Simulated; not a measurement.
# SmHfW: one candidate of a structure search, part 2 of 3

Where does this trial cell of SmHfW go when cell and atoms are let free?

DFT PBE, scalar-relativistic, plane waves, PAW; 4f electrons in the core of a trivalent norm-conserving potential.

**3. Rough relaxation on the coarse mesh**

input.yaml

```yaml
crystal:
  lattice:
    - [4.31563531, 0.0, 0.0]
    - [-2.15781765, 3.73744981, 0.0]
    - [0.0, 0.0, 4.32640908]
  atoms:
    - { symbol: Sm, position: [0.66666667, 0.33333333, 0.0] }
    - { symbol: Hf, position: [0.0, 0.0, 0.5] }
    - { symbol: W, position: [0.33333333, 0.66666667, 0.5] }
basis:
  ecutwfc: 690
kpoints:
  mp_grid: { grid: [6, 6, 4] }
hamiltonian:
  xc: pbe
  pseudopotentials:
    kind: paw
    paw: { Sm: "pseudopotentials/pbe/nc/lanthanide_3plus/Sm.nc.paw" }
scf:
  occupations: { method: gaussian, width: 0.1 }
  lower_state_search: "off"
output:
  forces: true
  stress: true
  eigenvalues: true
relax:
  adjacent_minimum: "off"
  f_tol: 0.04
  max_steps: 70
  cell: { stress_tol: 0.4 }
```

Run with:

```sh
$ dft run input.yaml --threads 1 --pin off --max-ram 2560MiB --backend cpu --events-out ev --progress --plain --runs-dir out
```

The log of the run:

```text
Warning: RAYON_NUM_THREADS=1 ignored (pool sized by the plan → 1); use --threads N
Sm: read from a norm-conserving record beside PAW files; such a site has no one-centre terms, and under a hybrid no exact exchange with its core (scaled_semilocal), whatever hamiltonian.pseudopotentials.frozen_core_exchange says
Engine: dft, aarch64-unknown-linux-gnu
Pseudopotentials: kind: paw
Pseudopotential: Sm, nc, valence charge 11, recommended cutoff 680.284656 eV (normal), <dir>
Pseudopotential: Hf, paw, valence charge 26, recommended cutoff 420 eV (normal), Hf.paw
Pseudopotential: W, paw, valence charge 14, recommended cutoff 420 eV (normal), W.paw
Functional definition: PBE
  parameter kappa = 0.804
  parameter beta = 0.06672455060314922
  exchange = pbe_x(kappa = kappa, mu = beta*pi^2/3)
  correlation = pbe_c(beta = beta)
Crystal: 3 atoms, lattice volume = 69.783 Å³
Basis set: ecut = 690 eV, 2923 PW (Γ), exchange–correlation on 80×80×80 points (8 copies of the dense FFT grid, shifted against one another)
Bands: 31, of which v1, the nominal top of the filled ones, is band 26 counted from 1 (25 counted from 0)
Symmetry: 12 space group operations
Space group: P-6m2 (ITA 187), of the structure as read, at distance tolerance 4.1e-5 Å
k-points: 21 of 144 (time reversal used)
Non-local potential: Sm, projectors of the file, l = 0: 2, l = 1: 2, l = 2: 2, l = 3: 1
Non-local potential: Hf, projectors of the file, l = 0: 3, l = 1: 2, l = 2: 2, l = 3: 3
Non-local potential: W, projectors of the file, l = 0: 3, l = 1: 2, l = 2: 2, l = 3: 1
PAW form: soft (Blöchl's): semilocal exchange-correlation on the pseudo side does not see the compensation charge
PAW one-centre angular grid: Hf, 590 points (default); XC on 64 Gauss nodes
PAW one-centre angular grid: W, 590 points (default); XC on 64 Gauss nodes
Initial density: superposition of atomic densities (chi_scale 0.1, normalization cell, long waves kept (reshape's long-wave potential 0.00 eV rms))
Initial wavefunctions: pseudopotential atomic-orbital guess
Functional: x = pbe(κ = 0.804, μ = 0.2195149727645171), c = pbe(β = 0.06672455060314922)
SCF iter   1: F=—  HF=-27196.690892 eV  |F-HF|=—  |Δ(HF+E_count)|=         —  Δρ=1.04e-1  dr2=1.73e1  ethr=3.10e-3  ⟨swp⟩=5.6  Hψ=2346  notcnv=0
preconditioner: auto → Kerker (q_TF=auto, 2.589 Å⁻¹)  [metal: Δε(μ)=0.035 eV  Ē_g=11.957 eV  σ=0.100 eV  W_gap=0.19  n_scr=20 (ndim 8)  ℏωp=25.5 eV  f_vac=0.000  D(μ)=3.26/eV (n_scr^D=22)]
SCF iter   2: F=—  HF=-27193.854430 eV  |F-HF|=—  |Δ(HF+E_count)|=    2.84e0  Δρ=1.97e-2  dr2=3.24e-1  ethr=3.10e-3  ⟨swp⟩=3.0  Hψ=1544  notcnv=0  defer=18
SCF iter   3: F=—  HF=-27193.775073 eV  |F-HF|=—  |Δ(HF+E_count)|=   7.94e-2  Δρ=1.30e-2  dr2=1.51e-1  ethr=6.36e-4  ⟨swp⟩=2.0  Hψ=1012  notcnv=0  defer=18
SCF iter   4: F=—  HF=-27193.762860 eV  |F-HF|=—  |Δ(HF+E_count)|=   1.22e-2  Δρ=7.52e-3  dr2=5.54e-2  ethr=2.95e-4  ⟨swp⟩=2.0  Hψ=1221  notcnv=0  defer=18
SCF iter   5: F=—  HF=-27193.757387 eV  |F-HF|=—  |Δ(HF+E_count)|=   5.47e-3  Δρ=1.73e-3  dr2=2.14e-3  ethr=1.09e-4  ⟨swp⟩=2.0  Hψ=1157  notcnv=0  defer=18
SCF iter   6: F=—  HF=-27193.757055 eV  |F-HF|=—  |Δ(HF+E_count)|=   3.32e-4  Δρ=4.80e-4  dr2=3.92e-4  ethr=4.20e-6  ⟨swp⟩=2.1  Hψ=1052  notcnv=0  defer=17
SCF iter   7: F=—  HF=-27193.757037 eV  |F-HF|=—  |Δ(HF+E_count)|=   1.77e-5  Δρ=1.80e-4  dr2=3.65e-5  ethr=7.68e-7  ⟨swp⟩=2.0  Hψ=1070  notcnv=0  defer=17
SCF iter   8: F=—  HF=-27193.757029 eV  |F-HF|=—  |Δ(HF+E_count)|=   8.47e-6  Δρ=4.82e-5  dr2=1.66e-6  ethr=7.16e-8  ⟨swp⟩=2.0  Hψ=1151  notcnv=0  defer=17
SCF iter   9: F=—  HF=-27193.757030 eV  |F-HF|=—  |Δ(HF+E_count)|=   6.41e-7  Δρ=1.81e-5  dr2=3.57e-7  ethr=3.25e-9  ⟨swp⟩=2.0  Hψ=1143  notcnv=0  defer=17
SCF iter  10: F=-27193.757029 eV  HF=-27193.757029 eV  |F-HF|=5.09e-9  |Δ(HF+E_count)|=   8.22e-8  Δρ=3.60e-6  dr2=9.73e-9  ethr=1.96e-10  ⟨swp⟩=11.0  Hψ=3169  notcnv=0
SCF 1 converged in 10 iterations: F = -27193.757029 eV  dr2 = 9.73e-9
relax step   1: F+E_penalty+E_count = -27193.75702946 eV  Δ(F+E_penalty+E_count) = +0.000e0 eV  max|allowed force component| = 2.791e-16 eV/Å  Δτ_max = 0.0000 Å  P = +9.359 GPa  Ω = 69.783 Å³  (10 SCF iters, dr2 threshold 1.00e-7 eV, accepted)
Crystal: 3 atoms, lattice volume = 74.228 Å³
Basis set: ecut = 690 eV, 3029 PW (Γ), exchange–correlation on 80×80×80 points (8 copies of the dense FFT grid, shifted against one another)
Initial density: handed on by an earlier stage of this run
Initial wavefunctions: those handed on with the density
iter 1 solved again at ethr=2.11e-4 eV; its pass at ethr=3.10e-3 eV (dr2=1.08e-1 eV) is discarded
SCF iter   1: F=—  HF=-27194.330650 eV  |F-HF|=—  |Δ(HF+E_count)|=         —  Δρ=7.81e-3  dr2=1.07e-1  ethr=2.11e-4  ⟨swp⟩=1.8  Hψ=4119  notcnv=0
preconditioner: auto → Kerker (q_TF=auto, 2.563 Å⁻¹)  [metal: Δε(μ)=0.020 eV  Ē_g=10.929 eV  σ=0.100 eV  W_gap=0.11  n_scr=20 (ndim 8)  ℏωp=24.8 eV  f_vac=0.000  D(μ)=4.36/eV (n_scr^D=46)]
SCF iter   2: F=—  HF=-27194.314431 eV  |F-HF|=—  |Δ(HF+E_count)|=   1.62e-2  Δρ=4.49e-3  dr2=3.61e-2  ethr=2.10e-4  ⟨swp⟩=1.2  Hψ=656  notcnv=0
SCF iter   3: F=—  HF=-27194.307054 eV  |F-HF|=—  |Δ(HF+E_count)|=   7.38e-3  Δρ=8.06e-4  dr2=5.61e-4  ethr=7.08e-5  ⟨swp⟩=2.1  Hψ=823  notcnv=0
SCF iter   4: F=—  HF=-27194.306608 eV  |F-HF|=—  |Δ(HF+E_count)|=   4.46e-4  Δρ=5.52e-4  dr2=2.08e-4  ethr=1.10e-6  ⟨swp⟩=3.1  Hψ=1297  notcnv=0
SCF iter   5: F=—  HF=-27194.306580 eV  |F-HF|=—  |Δ(HF+E_count)|=   2.82e-5  Δρ=2.22e-4  dr2=3.93e-5  ethr=4.08e-7  ⟨swp⟩=2.7  Hψ=841  notcnv=0
SCF iter   6: F=—  HF=-27194.306581 eV  |F-HF|=—  |Δ(HF+E_count)|=   1.61e-6  Δρ=4.64e-5  dr2=1.90e-6  ethr=7.70e-8  ⟨swp⟩=2.3  Hψ=1003  notcnv=0
SCF iter   7: F=—  HF=-27194.306582 eV  |F-HF|=—  |Δ(HF+E_count)|=   4.69e-7  Δρ=1.01e-5  dr2=8.54e-8  ethr=5.88e-10  ⟨swp⟩=7.7  Hψ=3329  notcnv=0
SCF iter   8: F=-27194.306582 eV  HF=-27194.306582 eV  |F-HF|=4.65e-9  |Δ(HF+E_count)|=   1.59e-7  Δρ=2.67e-6  dr2=5.04e-9  ethr=1.68e-10  ⟨swp⟩=5.3  Hψ=2416  notcnv=0
SCF 2 converged in 8 iterations: F = -27194.306582 eV  dr2 = 5.04e-9
relax step   2: F+E_penalty+E_count = -27194.30658171 eV  Δ(F+E_penalty+E_count) = -5.496e-1 eV  max|allowed force component| = 1.681e-16 eV/Å  Δτ_max = 0.0000 Å  P = -0.372 GPa  Ω = 74.228 Å³  energy of the carried Pulay correction = -6.533e-5 eV  (8 SCF iters, dr2 threshold 3.00e-7 eV, accepted)
Crystal: 3 atoms, lattice volume = 72.582 Å³
Basis set: ecut = 690 eV, 2945 PW (Γ), exchange–correlation on 80×80×80 points (8 copies of the dense FFT grid, shifted against one another)
iter 1 solved again at ethr=1.90e-4 eV; its pass at ethr=3.10e-3 eV (dr2=9.70e-2 eV) is discarded
SCF iter   1: F=—  HF=-27194.531145 eV  |F-HF|=—  |Δ(HF+E_count)|=         —  Δρ=7.17e-3  dr2=9.62e-2  ethr=1.90e-4  ⟨swp⟩=1.8  Hψ=4154  notcnv=0
preconditioner: auto → Kerker (q_TF=auto, 2.572 Å⁻¹)  [metal: Δε(μ)=0.088 eV  Ē_g=10.994 eV  σ=0.100 eV  W_gap=0.44  n_scr=20 (ndim 8)  ℏωp=25.0 eV  f_vac=0.000  D(μ)=3.43/eV (n_scr^D=26)]
SCF iter   2: F=—  HF=-27194.520864 eV  |F-HF|=—  |Δ(HF+E_count)|=   1.03e-2  Δρ=3.55e-3  dr2=2.24e-2  ethr=1.89e-4  ⟨swp⟩=1.2  Hψ=659  notcnv=0
SCF iter   3: F=—  HF=-27194.517869 eV  |F-HF|=—  |Δ(HF+E_count)|=   2.99e-3  Δρ=5.48e-4  dr2=2.55e-4  ethr=4.39e-5  ⟨swp⟩=2.0  Hψ=998  notcnv=0
SCF iter   4: F=—  HF=-27194.517936 eV  |F-HF|=—  |Δ(HF+E_count)|=   6.66e-5  Δρ=2.91e-4  dr2=6.90e-5  ethr=5.00e-7  ⟨swp⟩=2.0  Hψ=1175  notcnv=0
SCF iter   5: F=—  HF=-27194.517824 eV  |F-HF|=—  |Δ(HF+E_count)|=   1.12e-4  Δρ=7.73e-5  dr2=8.49e-6  ethr=1.35e-7  ⟨swp⟩=2.0  Hψ=1162  notcnv=0
SCF iter   6: F=—  HF=-27194.517824 eV  |F-HF|=—  |Δ(HF+E_count)|=   5.85e-7  Δρ=2.12e-5  dr2=5.34e-7  ethr=1.67e-8  ⟨swp⟩=2.0  Hψ=934  notcnv=0
SCF iter   7: F=-27194.517824 eV  HF=-27194.517824 eV  |F-HF|=1.55e-8  |Δ(HF+E_count)|=   9.15e-9  Δρ=4.73e-6  dr2=2.17e-8  ethr=5.88e-10  ⟨swp⟩=7.4  Hψ=3492  notcnv=0
SCF 3 converged in 7 iterations: F = -27194.517824 eV  dr2 = 2.17e-8
relax step   3: F+E_penalty+E_count = -27194.51782354 eV  Δ(F+E_penalty+E_count) = -2.112e-1 eV  max|allowed force component| = 1.480e-16 eV/Å  Δτ_max = 0.0000 Å  P = -0.704 GPa  Ω = 72.582 Å³  energy of the carried Pulay correction = -4.677e-5 eV  (7 SCF iters, dr2 threshold 3.00e-7 eV, accepted)
[... from here on, the SCF cycles and remarks between the steps are left out ...]
relax step   4: F+E_penalty+E_count = -27194.64409255 eV  Δ(F+E_penalty+E_count) = -1.263e-1 eV  max|allowed force component| = 2.498e-16 eV/Å  Δτ_max = 0.0000 Å  P = +0.268 GPa  Ω = 70.364 Å³  energy of the carried Pulay correction = -1.946e-5 eV  (8 SCF iters, dr2 threshold 3.00e-7 eV, accepted)
relax step   5: F+E_penalty+E_count = -27194.70508405 eV  Δ(F+E_penalty+E_count) = -6.099e-2 eV  max|allowed force component| = 1.326e-16 eV/Å  Δτ_max = 0.0000 Å  P = +1.511 GPa  Ω = 68.488 Å³  energy of the carried Pulay correction = +3.787e-6 eV  (9 SCF iters, dr2 threshold 3.00e-7 eV, accepted)
relax step   6: F+E_penalty+E_count = -27194.73381633 eV  Δ(F+E_penalty+E_count) = -2.873e-2 eV  max|allowed force component| = 1.480e-16 eV/Å  Δτ_max = 0.0000 Å  P = +1.098 GPa  Ω = 68.424 Å³  energy of the carried Pulay correction = +2.866e-6 eV  (8 SCF iters, dr2 threshold 3.00e-7 eV, accepted)
relax step   7: F+E_penalty+E_count = -27194.84155187 eV  Δ(F+E_penalty+E_count) = -1.077e-1 eV  max|allowed force component| = 5.551e-17 eV/Å  Δτ_max = 0.0000 Å  P = -0.125 GPa  Ω = 68.398 Å³  energy of the carried Pulay correction = -1.054e-6 eV  (8 SCF iters, dr2 threshold 3.00e-7 eV, accepted)
relax step   8: F+E_penalty+E_count = -27194.79898959 eV  Δ(F+E_penalty+E_count) = +4.256e-2 eV  max|allowed force component| = 1.357e-16 eV/Å  Δτ_max = 0.0000 Å  P = +1.639 GPa  Ω = 66.184 Å³  energy of the carried Pulay correction = +2.802e-5 eV  (8 SCF iters, dr2 threshold 3.00e-7 eV, rejected (line search))
relax step   9: F+E_penalty+E_count = -27194.85576700 eV  Δ(F+E_penalty+E_count) = -1.422e-2 eV  max|allowed force component| = 1.388e-16 eV/Å  Δτ_max = 0.0000 Å  P = +0.076 GPa  Ω = 67.932 Å³  energy of the carried Pulay correction = +4.582e-6 eV  (10 SCF iters, accepted)
relax step  10: F+E_penalty+E_count = -27194.86647612 eV  Δ(F+E_penalty+E_count) = -1.071e-2 eV  max|allowed force component| = 1.480e-16 eV/Å  Δτ_max = 0.0000 Å  P = +0.330 GPa  Ω = 67.932 Å³  stress off target by 5.47e-1 GPa  SCF on the basis re-selected at this cell (its energy is not comparable with the rows above)  (6 SCF iters)
relax step  11: F+E_penalty+E_count = -27194.86666573 eV  Δ(F+E_penalty+E_count) = -1.896e-4 eV  max|allowed force component| = 1.480e-16 eV/Å  Δτ_max = 0.0000 Å  P = -0.436 GPa  Ω = 68.351 Å³  energy of the carried Pulay correction = -4.514e-6 eV  (6 SCF iters, dr2 threshold 3.00e-7 eV, accepted)
relax step  12: F+E_penalty+E_count = -27194.86704788 eV  Δ(F+E_penalty+E_count) = -3.821e-4 eV  max|allowed force component| = 7.093e-17 eV/Å  Δτ_max = 0.0000 Å  P = -0.003 GPa  Ω = 68.082 Å³  energy of the carried Pulay correction = -1.609e-6 eV  (6 SCF iters, dr2 threshold 3.00e-7 eV, accepted)
iter 1 solved again at ethr=2.84e-9 eV; its pass at ethr=3.10e-3 eV (dr2=1.45e-6 eV) is discarded
SCF iter   1: F=—  HF=-27194.867049 eV  |F-HF|=—  |Δ(HF+E_count)|=         —  Δρ=8.18e-6  dr2=1.02e-8  ethr=2.84e-9  ⟨swp⟩=5.1  Hψ=5274  notcnv=0
preconditioner: auto → Kerker (q_TF=auto, 2.600 Å⁻¹)  [metal: Δε(μ)=0.035 eV  Ē_g=10.949 eV  σ=0.100 eV  W_gap=0.19  n_scr=26 (ndim 8)  ℏωp=25.9 eV  f_vac=0.000  D(μ)=1.86/eV (n_scr^D=8)]
SCF iter   2: F=—  HF=-27194.867049 eV  |F-HF|=—  |Δ(HF+E_count)|=   9.58e-8  Δρ=4.11e-6  dr2=2.23e-9  ethr=2.00e-11  ⟨swp⟩=2.7  Hψ=1085  notcnv=0
iter 3 did not close the SCF: its close was put off for the readings that it lacked (scf_convergence_deferred on its scf_iter line)
SCF iter   3: F=-27194.867049 eV  HF=-27194.867049 eV  |F-HF|=3.71e-10  |Δ(HF+E_count)|=   4.47e-8  Δρ=8.02e-7  dr2=2.13e-10  ethr=4.38e-12  ⟨swp⟩=2.0  Hψ=1152  notcnv=0
iter 4 did not close the SCF: its close was put off for the readings that it lacked (scf_convergence_deferred on its scf_iter line)
SCF iter   4: F=-27194.867049 eV  HF=-27194.867049 eV  |F-HF|=1.09e-11  |Δ(HF+E_count)|=  6.88e-10  Δρ=2.37e-7  dr2=4.62e-11  ethr=1.00e-12  ⟨swp⟩=2.0  Hψ=912  notcnv=0
iter 5 did not close the SCF: its close was put off for the readings that it lacked (scf_convergence_deferred on its scf_iter line)
SCF iter   5: F=-27194.867049 eV  HF=-27194.867049 eV  |F-HF|=3.64e-12  |Δ(HF+E_count)|=  1.82e-11  Δρ=7.40e-8  dr2=3.97e-12  ethr=1.00e-12  ⟨swp⟩=1.0  Hψ=651  notcnv=0
iter 6 did not close the SCF: its close was put off for the readings that it lacked (scf_convergence_deferred on its scf_iter line)
SCF iter   6: F=-27194.867049 eV  HF=-27194.867049 eV  |F-HF|=3.64e-12  |Δ(HF+E_count)|=  7.28e-12  Δρ=2.10e-8  dr2=4.42e-13  ethr=1.00e-12  ⟨swp⟩=1.1  Hψ=653  notcnv=0
SCF iter   7: F=-27194.867049 eV  HF=-27194.867049 eV  |F-HF|=7.28e-12  |Δ(HF+E_count)|=  3.64e-12  Δρ=4.34e-9  dr2=9.10e-15  ethr=1.00e-12  ⟨swp⟩=2.1  Hψ=1565  notcnv=0
SCF 13 converged in 7 iterations: F = -27194.867049 eV  dr2 = 9.10e-15
relax step  13: F+E_penalty+E_count = -27194.86704936 eV  Δ(F+E_penalty+E_count) = -1.475e-6 eV  max|allowed force component| = 8.018e-17 eV/Å  Δτ_max = 0.0000 Å  P = -0.003 GPa  Ω = 68.082 Å³  stress off target by 3.83e-3 GPa  SCF on the basis re-selected at this cell (its energy is not comparable with the rows above)  (7 SCF iters)
basis re-selected at this cell: Δ(F+E_penalty+E_count) = -1.475e-6 eV, ΔP = +0.000 GPa vs the last step (what re-selecting the basis moved, of the pressure what is left beyond the Pulay correction that the steps carried, after the strain that the cell walked since its last selection, with what the two solves' SCF thresholds leave and, on support functions, any second-order correction that the steps lacked; it is no measure of the basis error at this ecutwfc). This SCF's stress stands 3.83e-3 GPa from its target on what of the cell is left free (relax.cell.stress_tol is 4.00e-1 GPa) and its largest allowed force component is 8.02e-17 eV/Å (relax.f_tol is 4.00e-2 eV/Å): within both
SCF converged after 7 iterations
Free energy (F): -27194.867049 eV
Harris-Foulkes:  -27194.867049 eV  (|F-HF|=7.28e-12)
Internal energy: -27194.857740 eV  (E = F + TS)
E sigma→0 (E₀):  -27194.862395 eV
Entropy (-TS):   -0.009309 eV (-3.103 meV/atom)
Fermi energy:    17.100204 eV
--- Per-component energies (eV) ---
  E_band       = -212.390018
  E_kinetic    = 1133.763235
  E_local      = -7278.638492  (includes V_loc(G=0)·N_el)
  E_nonlocal   = -1207.827943
  E_hartree    = 3268.055538
  E_xc         = -838.072429
  E_vxc        = -691.029624  (∫ρ·V_xc dr)
  E_paw        = -15491.062941  (= ΣΔE_a)
  E_vpaw       = 1295.231738  (= ΣTr[D̂ρ^β])
  E_aug_tail   = -0.000007  (compensation charges beyond the density's cutoff)
  E_ewald      = -6781.074702
  E_smearing   = -0.009309  (= −TS)
  E_closure    = -0.000000  (closes the sum)
  Σ components = -27194.867049   (vs F -27194.867049, Δ=0.00e0)
--- Forces (eV/Å), atoms counted from 1 ---
  atom   1  Sm     0.00000000     0.00000000     0.00000000
  atom   2  Hf     0.00000000     0.00000000     0.00000000
  atom   3  W     -0.00000000    -0.00000000     0.00000000
  max |Σ_I F_I| component: 5.55e-17 eV/Å
--- Stress (GPa, compression-positive) ---
       -0.002997      -0.000000       0.000000
        0.000000      -0.002997       0.000000
        0.000000       0.000000      -0.003829
  P = ⅓ Tr σ = -0.0033 GPa (-0.033 kbar)
--- Band table (eV; the first three rows and the last of 21) ---
  k-point 0: bands = ["-56.6992", "-45.0043", "-23.5084", "-20.9097", "-20.8846", "-20.8846", "-13.6810", "-13.6810", "-13.5415", "-3.0623", "-3.0623", "-2.2730", "4.9950", "4.9950", "5.0142", "5.0142", "5.0348", "5.0374", "5.0433", "10.2402", "14.1602", "15.5937", "15.8601", "15.8601", "16.5596", "16.5596", "17.9242", "17.9242", "18.1757", "18.6959", "18.6959"]
  k-point 1: bands = ["-56.6951", "-44.9940", "-23.4347", "-21.0115", "-20.8739", "-20.8739", "-13.7561", "-13.6560", "-13.6560", "-3.0859", "-2.9672", "-2.9672", "5.0093", "5.0093", "5.0108", "5.0108", "5.0108", "5.0387", "5.0439", "11.5851", "14.8502", "14.8502", "15.2448", "15.5419", "15.5419", "17.5551", "17.5551", "17.6796", "18.7501", "18.7501", "20.4567"]
  k-point 2: bands = ["-56.6909", "-44.9837", "-23.3596", "-21.1113", "-20.8632", "-20.8632", "-13.9631", "-13.6308", "-13.6308", "-3.7971", "-2.8689", "-2.8689", "4.9901", "5.0075", "5.0075", "5.0243", "5.0243", "5.0398", "5.0444", "13.7038", "14.0515", "14.0515", "14.6720", "14.6720", "15.2224", "17.6378", "17.6378", "18.1237", "18.1237", "21.1484", "22.9441"]
  k-point 20: bands = ["-56.6908", "-44.9840", "-23.3552", "-21.1153", "-20.8670", "-20.8572", "-13.9703", "-13.6441", "-13.6271", "-3.7622", "-2.8838", "-2.8735", "4.9908", "5.0053", "5.0056", "5.0233", "5.0251", "5.0379", "5.0433", "13.7928", "14.2436", "14.5273", "15.4255", "15.5691", "15.9455", "16.4466", "17.3719", "18.2763", "18.3159", "18.9862", "20.4261"]
--- Relaxed structure (11 steps of the walk, 10 accepted, 2 SCFs on fresh bases) ---
  F+E_penalty+E_count = -27194.86704936 eV   max|allowed force component| = 8.018e-17 eV/Å   (the final SCF, on the basis selected at the relaxed cell)
  cell:  # Å, volume = 68.0823 Å³
    - [4.982243818231904, -3.3326491812301625e-9, 0.0]
    - [-2.4911219062297936, 4.314749716103133, 0.0]
    - [0.0, 0.0, 3.167040230618178]
  atoms:
    - { symbol: Sm, position: [0.6666666666666665, 0.3333333333333332, 0.0] }
    - { symbol: Hf, position: [-1.0391392304586572e-33, 1.1794779512093268e-33, 0.4999999999999999] }
    - { symbol: W, position: [0.33333333333333326, 0.6666666666666665, 0.4999999999999999] }
```

It took 4.5 min on 1 thread of Arm Neoverse N1, shared host; peak memory 0.42 GiB.

Relaxation path:

| step | E - E(step 1) (eV/cell) | largest force component (eV/Å) | pressure (GPa) | volume (Å³) |
| --- | --- | --- | --- | --- |
| 1 | 0.0000 | 0.0000 | 9.36 | 69.78 |
| 2 | -0.5496 | 0.0000 | -0.37 | 74.23 |
| 3 | -0.7608 | 0.0000 | -0.70 | 72.58 |
| 4 | -0.8871 | 0.0000 | 0.27 | 70.36 |
| 5 | -0.9481 | 0.0000 | 1.51 | 68.49 |
| 6 | -0.9768 | 0.0000 | 1.10 | 68.42 |
| 7 | -1.0845 | 0.0000 | -0.13 | 68.40 |
| 8 | -1.0420 | 0.0000 | 1.64 | 66.18 |
| 9 | -1.0987 | 0.0000 | 0.08 | 67.93 |
| 10 | -1.1094 | 0.0000 | 0.33 | 67.93 |
| 11 | -1.1096 | 0.0000 | -0.44 | 68.35 |
| 12 | -1.1100 | 0.0000 | 0.00 | 68.08 |
| 13 | -1.1100 | 0.0000 | 0.00 | 68.08 |

Step 1 is the start. Steps 10, 13 each repeat the geometry before them on a plane-wave basis chosen anew, so the energy can jump there without any move. Step 8 was tried and not accepted.

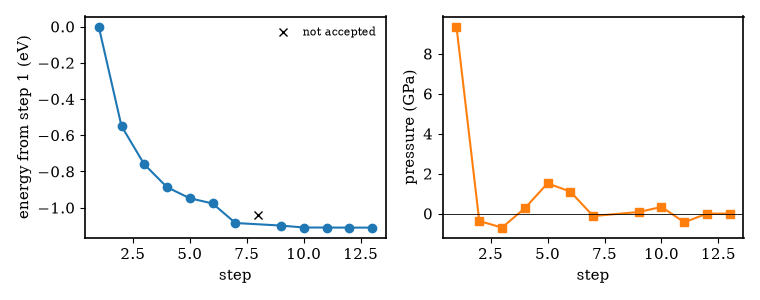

Energy and pressure along the relaxation.

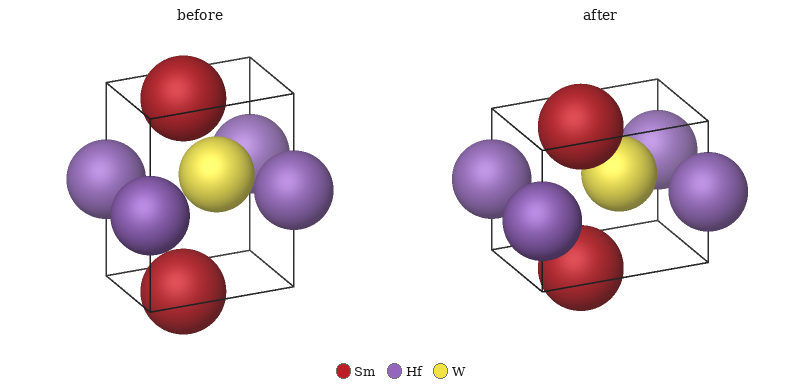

The structure before (left) and after (right) the relaxation, drawn at the same scale.

|  | before | after | change |
| --- | --- | --- | --- |
| a (Å) | 4.316 | 4.982 | +15.4 % |
| b (Å) | 4.316 | 4.982 | +15.4 % |
| c (Å) | 4.326 | 3.167 | -26.8 % |
| volume (Å³/atom) | 23.26 | 22.69 | -2.4 % |
| shortest distance (Å) | 2.492 | 2.876 | +15.4 % |
| space group (0.01 Å) | P-6m2 | P-6m2 | same |

Forces and stress were held to the start's 12 operations: a distortion of lower symmetry was not tested.

(Part 2 of 3 ends here.)
